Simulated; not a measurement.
## What goes wrong in a band-gap calculation: Si3N4 (Fd-3m)

Aim: a reference run on Si3N4 (Fd-3m), then inputs with one mistake each.

Method: DFT, PBE, plane waves, PAW.

In doubt: too few empty bands were carried (step 3), so the values of those runs are not to be relied on.

### 1. The starting structure

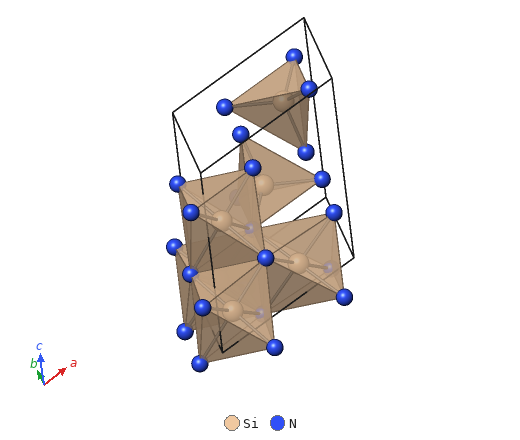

Start, viewed slightly off an axis; silicon light orange, nitrogen blue. Some periodic images of atoms are drawn too.

Coordinates:

```
Si N
1.0
     0.00000    3.89372    3.89372
     3.89372    0.00000    3.89372
     3.89372    3.89372    0.00000
Si N
6 8
Direct
  0.12500 0.12500 0.62500
  0.12500 0.62500 0.12500
  0.62500 0.12500 0.12500
  0.12500 0.12500 0.12500
  0.75000 0.75000 0.75000
  0.50000 0.50000 0.50000
  0.36756 0.36756 0.36756
  0.35269 0.88244 0.88244
  0.88244 0.88244 0.35269
  0.88244 0.35269 0.88244
  0.36756 0.36756 0.89731
  0.36756 0.89731 0.36756
  0.88244 0.88244 0.88244
  0.89731 0.36756 0.36756
```

The cell and positions are those that the Materials Project relaxed with its own functionals (PBE, PBE+U or r2SCAN), kept fixed. This is not the form that Si3N4 usually takes at ambient conditions. The default PAW set here is soft_2. Its files were made with PBE.

### 2. The sound run: PBE bands

The cheap functional maps the bands first; the places of the edges decide which points the dearer methods must see.

input.yaml

```yaml
crystal:
  lattice:
    - [0.0, 3.893718, 3.893718]
    - [3.893718, 0.0, 3.893718]
    - [3.893718, 3.893718, 0.0]
  atoms:
    - { symbol: Si, position: [0.125, 0.125, 0.625] }
    - { symbol: Si, position: [0.125, 0.625, 0.125] }
    - { symbol: Si, position: [0.625, 0.125, 0.125] }
    - { symbol: Si, position: [0.125, 0.125, 0.125] }
    - { symbol: Si, position: [0.75, 0.75, 0.75] }
    - { symbol: Si, position: [0.5, 0.5, 0.5] }
    - { symbol: "N", position: [0.367563, 0.367563, 0.367563] }
    - { symbol: "N", position: [0.352689, 0.882437, 0.882437] }
    - { symbol: "N", position: [0.882437, 0.882437, 0.352689] }
    - { symbol: "N", position: [0.882437, 0.352689, 0.882437] }
    - { symbol: "N", position: [0.367563, 0.367563, 0.897311] }
    - { symbol: "N", position: [0.367563, 0.897311, 0.367563] }
    - { symbol: "N", position: [0.882437, 0.882437, 0.882437] }
    - { symbol: "N", position: [0.897311, 0.367563, 0.367563] }
kpoints:
  mp_grid: { grid: [6, 6, 6] }
  band_path:
    path:
      - [[0.0, 0.0, 0.0], [0.5, 0.0, 0.5], [0.625, 0.25, 0.625]]
      - [[0.375, 0.375, 0.75], [0.0, 0.0, 0.0], [0.5, 0.5, 0.5], [0.5, 0.25, 0.75], [0.5, 0.0, 0.5]]
    npoints: 10
hamiltonian:
  xc: pbe
scf:
  occupations: { method: fermi_dirac, width: 0.02 }
  n_extra_bands: 8
output:
  eigenvalues: true
  forces: true
  stress: true
```

Launch:

```
$ dft run input.yaml --threads 24 --pin off --max-ram 82944MiB --backend cuda --events-out ev --progress --plain --runs-dir out --devices 1 --max-vram 78GiB
```

Numbers of over 12 decimals in the logs are rounded to 6 here.

The log of the run:

```text
scf.n_extra_bands = 8 over 32 filled bands (N_el = 64.0): the run solves 40 bands
GPUs: using 1 of 1 available (devices: 1).
Engine: dft, aarch64-unknown-linux-gnu
Pseudopotentials: kind: paw
Pseudopotential: Si, paw, valence charge 4, recommended cutoff 420 eV (normal), Si.paw
Pseudopotential: N, paw, valence charge 5, recommended cutoff 420 eV (normal), N.paw
Functional definition: PBE
  parameter kappa = 0.804
  parameter beta = 0.066725
  exchange = pbe_x(kappa = kappa, mu = beta*pi^2/3)
  correlation = pbe_c(beta = beta)
device memory: the entry about to start is reckoned to put 14.9 GiB on a device that reports 170.4 GiB free (of which the cap on the GPU budget leaves the run 78.0 GiB)
GPU FFT provider: cuFFT
GPU libraries: cuBLAS 13.8.1, cuFFT 12.4.0, cuSOLVER 12.3.2
GPU matrix products: emulated (plane waves: as basis.precision tells), large ones in fixed point in workspaces of 1.00 GiB
Crystal: 14 atoms, lattice volume = 118.066 Å³
Basis set: ecut = 420 eV, 2277 PW (Γ), exchange–correlation on 80×80×80 points (8 copies of the dense FFT grid, shifted against one another)
Bands: 40, of which v1, the nominal top of the filled ones, is band 32 counted from 1 (31 counted from 0)
Symmetry: 48 space group operations
Space group: Fd-3m (ITA 227), of the structure as read, at distance tolerance 4.9e-5 Å
k-points: 16 of 216
Non-local potential: Si, projectors of the file, l = 0: 2, l = 1: 2, l = 2: 2
Non-local potential: N, projectors of the file, l = 0: 2, l = 1: 2, l = 2: 1
PAW form: soft (Blöchl's): semilocal exchange-correlation on the pseudo side does not see the compensation charge
PAW one-centre angular grid: Si, 110 points (default); XC on 64 Gauss nodes
PAW one-centre angular grid: N, 110 points (default); XC on 64 Gauss nodes
Initial density: superposition of atomic densities (neutral atoms: chi_scale 0, normalization atom), corrected by the library's trained network
Initial wavefunctions: pseudopotential atomic-orbital guess
GPU buffer pool allocated for 64000 grid points (all kernels)
GPU transforms: local potential and band sums: pruned to the plane-wave sphere, on 40×40×40
Functional: x = pbe(κ = 0.804, μ = 0.219515), c = pbe(β = 0.066725)
SCF iter   1: F=—  HF=-6899.812115 eV  |F-HF|=—  |Δ(HF+E_count)|=         —  Δρ=4.09e-3  dr2=3.47e-2  ethr=1.77e-3  ⟨swp⟩=11.4  Hψ=3596  notcnv=0  defer=1
preconditioner: auto → Resta (q_TF=auto, 2.464 Å⁻¹)  ε∞=5.0  [insulator: Δε(μ)=3.338 eV  Ē_g=13.634 eV  σ=0.020 eV  W_gap=1.00  n_scr=26 (ndim 8)  ℏωp=27.3 eV  f_vac=0.000  D(μ)=0.00/eV (n_scr^D=0)  ε∞_Penn≈5.0]
SCF iter   2: F=—  HF=-6899.801496 eV  |F-HF|=—  |Δ(HF+E_count)|=   1.06e-2  Δρ=1.70e-3  dr2=5.91e-3  ethr=5.42e-5  ⟨swp⟩=3.1  Hψ=1183  notcnv=0  defer=44
SCF iter   3: F=—  HF=-6899.800801 eV  |F-HF|=—  |Δ(HF+E_count)|=   6.95e-4  Δρ=4.58e-4  dr2=1.69e-4  ethr=9.23e-6  ⟨swp⟩=2.2  Hψ=1045  notcnv=0  defer=44
SCF iter   4: F=—  HF=-6899.800824 eV  |F-HF|=—  |Δ(HF+E_count)|=   2.34e-5  Δρ=1.62e-4  dr2=1.94e-5  ethr=2.64e-7  ⟨swp⟩=2.8  Hψ=1169  notcnv=0  defer=44
SCF iter   5: F=—  HF=-6899.800646 eV  |F-HF|=—  |Δ(HF+E_count)|=   1.79e-4  Δρ=1.86e-5  dr2=3.06e-7  ethr=3.02e-8  ⟨swp⟩=2.4  Hψ=1134  notcnv=0  defer=44
SCF iter   6: F=-6899.800646 eV  HF=-6899.800646 eV  |F-HF|=4.01e-9  |Δ(HF+E_count)|=   2.72e-7  Δρ=3.52e-6  dr2=1.33e-8  ethr=1.56e-10  ⟨swp⟩=11.4  Hψ=2937  notcnv=0
SCF 1 converged in 6 iterations: F = -6899.800646 eV  dr2 = 1.33e-8
[...]
device memory: the entry about to start is reckoned to put 3.8 GiB on a device that reports 170.3 GiB free (of which the cap on the GPU budget leaves the run 78.0 GiB)
NSCF: frozen V_eff on 62 k-points, pencils in batches of 32, up to order 176
SCF converged after 6 iterations
Free energy (F): -6899.800646 eV
Harris-Foulkes:  -6899.800646 eV  (|F-HF|=4.01e-9)
Internal energy: -6899.800646 eV  (E = F + TS)
E sigma→0 (E₀):  -6899.800646 eV
Fermi energy:    12.666844 eV
--- Per-component energies (eV) ---
  E_band       = 271.256430
  E_kinetic    = 1360.510944
  E_local      = -1483.272236  (includes V_loc(G=0)·N_el)
  E_nonlocal   = 501.702054
  E_hartree    = 491.729702
  E_xc         = -831.503458
  E_vxc        = -919.283994  (∫ρ·V_xc dr)
  E_paw        = -4098.127230  (= ΣΔE_a)
  E_vpaw       = -171.857375  (= ΣTr[D̂ρ^β])
  E_aug_tail   = 0.000852  (compensation charges beyond the density's cutoff)
  E_ewald      = -2840.841273
  E_smearing   = -0.000000  (= −TS)
  E_closure    = -0.000000  (closes the sum)
  Σ components = -6899.800646   (vs F -6899.800646, Δ=0.00e0)
--- Forces (eV/Å), atoms counted from 1 ---
  atom   1  Si     0.00000000    -0.00000000    -0.00000000
  atom   2  Si     0.00000000     0.00000000     0.00000000
  atom   3  Si     0.00000000    -0.00000000     0.00000000
  atom   4  Si     0.00000000    -0.00000000    -0.00000000
  atom   5  Si    -0.00000000     0.00000000    -0.00000000
  atom   6  Si     0.00000000     0.00000000     0.00000000
  atom   7  N     -0.00591672    -0.00591672    -0.00591672
  atom   8  N      0.00591672    -0.00591672    -0.00591672
  atom   9  N     -0.00591672    -0.00591672     0.00591672
  atom  10  N     -0.00591672     0.00591672    -0.00591672
  atom  11  N      0.00591672     0.00591672    -0.00591672
  atom  12  N      0.00591672    -0.00591672     0.00591672
  atom  13  N      0.00591672     0.00591672     0.00591672
  atom  14  N     -0.00591672     0.00591672     0.00591672
  max |Σ_I F_I| component: 4.42e-17 eV/Å
--- Stress (GPa, compression-positive) ---
        0.199802      -0.000000       0.000000
        0.000000       0.199802       0.000000
       -0.000000       0.000000       0.199802
  P = ⅓ Tr σ = 0.1998 GPa (1.998 kbar)
--- Band table (eV; the first three rows and the last of 16) ---
  k-point 0: bands = [... 28 lower, 10.8226, 10.9391, 10.9391, 10.9391, 14.3241, 14.3241, 14.3241, 15.8598, ... 4 higher]
  k-point 1: bands = [... 28 lower, 10.5882, 10.6844, 10.8977, 10.8977, 14.7162, 14.8278, 14.8278, 16.3652, ... 4 higher]
  k-point 2: bands = [... 28 lower, 10.4623, 10.4623, 10.7649, 10.7649, 15.4296, 15.8737, 15.8737, 17.4850, ... 4 higher]
  k-point 15: bands = [... 28 lower, 9.7756, 9.7756, 10.3771, 10.3771, 17.6480, 17.6480, 18.0334, 18.0334, ... 4 higher]
```

Run time: 1.1 s. Hardware: 1 × NVIDIA GB200 (shared by 2 runs) with 24 threads of Arm Neoverse V2, shared host; peak memory 1 GiB.

This step gave:

```
pressure             : 0.1998 GPa
filled bands         : 32
gap                  : 3.344 eV
valence top at       : k = (0.000, 0.167, -0.167)
conduction bottom at : Γ
least direct gap     : 3.385 eV
```

The gap is indirect, with the least direct gap 0.04 eV higher.

### 3. Faulty input 1

Edit input.yaml of step 2 so:

```diff
@@ -2,5 +2,5 @@
   lattice:
-    - [0.0, 3.893718, 3.893718]
-    - [3.893718, 0.0, 3.893718]
-    - [3.893718, 3.893718, 0.0]
+    - [0.0, 7.3580605306, 7.3580605306]
+    - [7.3580605306, 0.0, 7.3580605306]
+    - [7.3580605306, 7.3580605306, 0.0]
   atoms:
@@ -21,8 +21,3 @@
 kpoints:
-  mp_grid: { grid: [6, 6, 6] }
-  band_path:
-    path:
-      - [[0.0, 0.0, 0.0], [0.5, 0.0, 0.5], [0.625, 0.25, 0.625]]
-      - [[0.375, 0.375, 0.75], [0.0, 0.0, 0.0], [0.5, 0.5, 0.5], [0.5, 0.25, 0.75], [0.5, 0.0, 0.5]]
-    npoints: 10
+  mp_grid: { grid: [2, 2, 2] }
 hamiltonian:
@@ -30,4 +25,5 @@
 scf:
-  occupations: { method: fermi_dirac, width: 0.02 }
+  occupations: { method: fermi_dirac, width: 0.1 }
   n_extra_bands: 8
+  max_iter: 50
 output:
```

The log of the run:

```text
[...]
GPUs: using 1 of 1 available (devices: 1).
[...]
GPU FFT provider: cuFFT
GPU libraries: cuBLAS 13.8.1, cuFFT 12.4.0, cuSOLVER 12.3.2
[...]
Crystal: 14 atoms, lattice volume = 796.746 Å³
Basis set: ecut = 420 eV, 15593 PW (Γ), exchange–correlation on 144×144×144 points (8 copies of the dense FFT grid, shifted against one another)
Bands: 40, of which v1, the nominal top of the filled ones, is band 32 counted from 1 (31 counted from 0)
Symmetry: 48 space group operations
[...]
k-points: 3 of 8
[...]
GPU buffer pool allocated for 373248 grid points (all kernels)
[...]
SCF iter   1: F=—  HF=-6815.388425 eV  |F-HF|=—  |Δ(HF+E_count)|=         —  Δρ=8.48e-3  dr2=1.41e0  ethr=1.77e-3  ⟨swp⟩=6.3  Hψ=439  notcnv=0
[...]
SCF iter  10: F=-6815.305682 eV  HF=-6815.305682 eV  |F-HF|=3.75e-8  |Δ(HF+E_count)|=   2.62e-7  Δρ=1.78e-6  dr2=5.33e-8  ethr=1.56e-10  ⟨swp⟩=5.3  Hψ=685  notcnv=0
WARN: the highest band holds 2.949e-3 of 2 at k-index 0, k = (0.0000, 0.0000, 0.0000), over the threshold 1e-3 (by scf.eigensolver.empty_state_threshold) — raise scf.n_extra_bands (try 48 bands in all)
SCF 1 converged in 10 iterations: F = -6815.305682 eV  dr2 = 5.33e-8
[...]
SCF converged after 10 iterations
Free energy (F): -6815.305682 eV
[...]
Internal energy: -6813.634726 eV  (E = F + TS)
E sigma→0 (E₀):  -6814.470204 eV
Entropy (-TS):   -1.670956 eV (-119.354 meV/atom)
Fermi energy:    -2.857398 eV
[...]
--- Forces (eV/Å), atoms counted from 1 ---
  atom   1  Si    -0.00000000     0.00000000     0.00000000
  atom   2  Si    -0.00000000     0.00000000    -0.00000000
  atom   3  Si    -0.00000000     0.00000000     0.00000000
  atom   4  Si    -0.00000000    -0.00000000     0.00000000
  atom   5  Si    -0.00000000    -0.00000000     0.00000000
  atom   6  Si    -0.00000000     0.00000000    -0.00000000
  atom   7  N     -0.04225992    -0.04225992    -0.04225992
  atom   8  N      0.04225992    -0.04225992    -0.04225992
  atom   9  N     -0.04225992    -0.04225992     0.04225992
  atom  10  N     -0.04225992     0.04225992    -0.04225992
  atom  11  N      0.04225992     0.04225992    -0.04225992
  atom  12  N      0.04225992    -0.04225992     0.04225992
  atom  13  N      0.04225992     0.04225992     0.04225992
  atom  14  N     -0.04225992     0.04225992     0.04225992
  max |Σ_I F_I| component: 2.78e-17 eV/Å
--- Stress (GPa, compression-positive) ---
       -5.781115      -0.000000       0.000000
        0.000000      -5.781115       0.000000
        0.000000      -0.000000      -5.781115
  P = ⅓ Tr σ = -5.7811 GPa (-57.811 kbar)
--- Band table (eV) ---
  k-point 0: bands = [... 28 lower, -2.9541, -2.8332, -2.8332, -2.8332, -2.8163, -2.8163, -2.7954, -2.7954, ... 4 higher]
  k-point 1: bands = [... 28 lower, -3.0141, -2.9323, -2.9323, -2.8321, -2.8169, -2.8169, -2.8168, -2.7951, ... 4 higher]
  k-point 2: bands = [... 28 lower, -2.9757, -2.9757, -2.9089, -2.9089, -2.8018, -2.8018, -2.7662, -2.7662, ... 4 higher]
```

The job ended after 1.1 s (1 × NVIDIA GB200 (shared by 2 runs) with 24 threads; peak memory 1.1 GiB).

It printed:

| Quantity | Value |
| --- | --- |
| Fermi energy | -2.857 eV |
| pressure | -5.781 GPa |
| gap | 0.01514 eV |
| least direct gap | 0.01514 eV |

Question: What is the fault?

The run ended normally, though the input holds a fault or crude settings.

The fault: lattice typed in bohr. The numbers were read as ångström, so the cell is 1.89 times too long in every direction and the atoms are nearly free. The gap by band count reads 0.02 eV against 3.34 eV.

### 4. Faulty input 2

Edit input.yaml of step 3 so:

```diff
@@ -2,5 +2,5 @@
   lattice:
-    - [0.0, 7.3580605306, 7.3580605306]
-    - [7.3580605306, 0.0, 7.3580605306]
-    - [7.3580605306, 7.3580605306, 0.0]
+    - [0.0, 3.893718, 3.893718]
+    - [3.893718, 0.0, 3.893718]
+    - [3.893718, 3.893718, 0.0]
   atoms:
@@ -21,3 +21,13 @@
 kpoints:
-  mp_grid: { grid: [2, 2, 2] }
+  mp_grid: { grid: [6, 6, 6] }
+  band_path:
+    path:
+      - [0.0, 0.0, 0.0]
+      - [0.5, 0.0, 0.5]
+      - [0.625, 0.25, 0.625]
+      - [0.375, 0.375, 0.75]
+      - [0.5, 0.5, 0.5]
+      - [0.5, 0.25, 0.75]
+      - [0.0, 0.1666666667, -0.1666666667]
+    npoints: 1
 hamiltonian:
@@ -25,5 +35,5 @@
 scf:
-  occupations: { method: fermi_dirac, width: 0.1 }
+  occupations: { method: fixed }
   n_extra_bands: 8
-  max_iter: 50
+  max_iter: 3
 output:
```

The log of the run:

```text
scf.n_extra_bands = 8 over 32 filled bands (N_el = 64.0): the run solves 40 bands
GPUs: using 1 of 1 available (devices: 1).
Engine: dft, aarch64-unknown-linux-gnu
Pseudopotentials: kind: paw
Pseudopotential: Si, paw, valence charge 4, recommended cutoff 420 eV (normal), Si.paw
Pseudopotential: N, paw, valence charge 5, recommended cutoff 420 eV (normal), N.paw
Functional definition: PBE
  parameter kappa = 0.804
  parameter beta = 0.066725
  exchange = pbe_x(kappa = kappa, mu = beta*pi^2/3)
  correlation = pbe_c(beta = beta)
device memory: the entry about to start is reckoned to put 14.9 GiB on a device that reports 173.9 GiB free (of which the cap on the GPU budget leaves the run 78.0 GiB)
GPU FFT provider: cuFFT
GPU libraries: cuBLAS 13.8.1, cuFFT 12.4.0, cuSOLVER 12.3.2
GPU matrix products: emulated (plane waves: as basis.precision tells), large ones in fixed point in workspaces of 1.00 GiB
Crystal: 14 atoms, lattice volume = 118.066 Å³
Basis set: ecut = 420 eV, 2277 PW (Γ), exchange–correlation on 80×80×80 points (8 copies of the dense FFT grid, shifted against one another)
Bands: 40, of which v1, the nominal top of the filled ones, is band 32 counted from 1 (31 counted from 0)
Symmetry: 48 space group operations
Space group: Fd-3m (ITA 227), of the structure as read, at distance tolerance 4.9e-5 Å
k-points: 16 of 216
Non-local potential: Si, projectors of the file, l = 0: 2, l = 1: 2, l = 2: 2
Non-local potential: N, projectors of the file, l = 0: 2, l = 1: 2, l = 2: 1
PAW form: soft (Blöchl's): semilocal exchange-correlation on the pseudo side does not see the compensation charge
PAW one-centre angular grid: Si, 110 points (default); XC on 64 Gauss nodes
PAW one-centre angular grid: N, 110 points (default); XC on 64 Gauss nodes
Initial density: superposition of atomic densities (neutral atoms: chi_scale 0, normalization atom), corrected by the library's trained network
Initial wavefunctions: pseudopotential atomic-orbital guess
GPU buffer pool allocated for 64000 grid points (all kernels)
GPU transforms: local potential and band sums: pruned to the plane-wave sphere, on 40×40×40
Functional: x = pbe(κ = 0.804, μ = 0.219515), c = pbe(β = 0.066725)
SCF iter   1: F=—  HF=-6899.808536 eV  |F-HF|=—  |Δ(HF+E_count)|=         —  Δρ=4.14e-3  dr2=3.63e-2  ethr=1.77e-3  ⟨swp⟩=15.6  Hψ=7376  notcnv=0
preconditioner: auto → Resta (q_TF=auto, 2.464 Å⁻¹)  ε∞=5.0  [insulator: Δε(μ)=3.338 eV  Ē_g=13.633 eV  n_scr=26 (ndim 8)  ℏωp=27.3 eV  f_vac=0.000  ε∞_Penn≈5.0]
SCF iter   2: F=—  HF=-6899.801247 eV  |F-HF|=—  |Δ(HF+E_count)|=   7.29e-3  Δρ=1.68e-3  dr2=5.49e-3  ethr=5.67e-5  ⟨swp⟩=7.2  Hψ=4095  notcnv=0
SCF iter   3: F=—  HF=-6899.800578 eV  |F-HF|=—  |Δ(HF+E_count)|=   6.69e-4  Δρ=4.79e-4  dr2=2.03e-4  ethr=8.58e-6  ⟨swp⟩=6.7  Hψ=3790  notcnv=0
Error: did not converge after 3 iterations: dr2 = 2.03e-4 (threshold 1.00e-7), under the density mixer `msr1`, which `scf.mixing.algorithm: auto` chose by the deck's other keys (type `scf.mixing.algorithm: msr1` to keep it); at k-index 0, counted from 0 in this SCF's own list of k-points, the highest band that the last eigensolve's fill by count filled, 10.938640 eV, and the lowest that it left empty, 14.321926 eV, l [...]
```

The job ended after 0.9 s (1 × NVIDIA GB200 (shared by 2 runs) with 24 threads; peak memory 0.97 GiB).

Q: What is wrong here?

No converged result was reached; the numbers in the log don't describe the system.

The program's message: “Error: did not converge after 3 iterations: dr2 = 2.03e-4 (threshold 1.00e-7), under the density mixer `msr1`, which `scf.mixing.algorithm: auto` chose by the deck's other keys (type `scf.mixing.algor …”

The fault: too few SCF iterations. The loop ends before the density is self-consistent.

[end of part 1 of 2]

[Paths, hosts, dates, memory and timing lines, banners, echoed tables and standing remarks are left out of the program output.]

[Logs are printed without paths, hosts, clocks, repeated set-up lines and the standing remarks that a program may print on its own settings, such as how far it seeks lower states.]

[Runs of the session that timed out or met a known fault of the program may be left out.]

[Cells called generated may have been cut or substituted from an entry of the Crystallography Open Database or the Materials Project.]

[Hosts, paths, dates, database ids (printed as entryN), source tags and the programs' standing remarks are cut or masked in the printed files.]
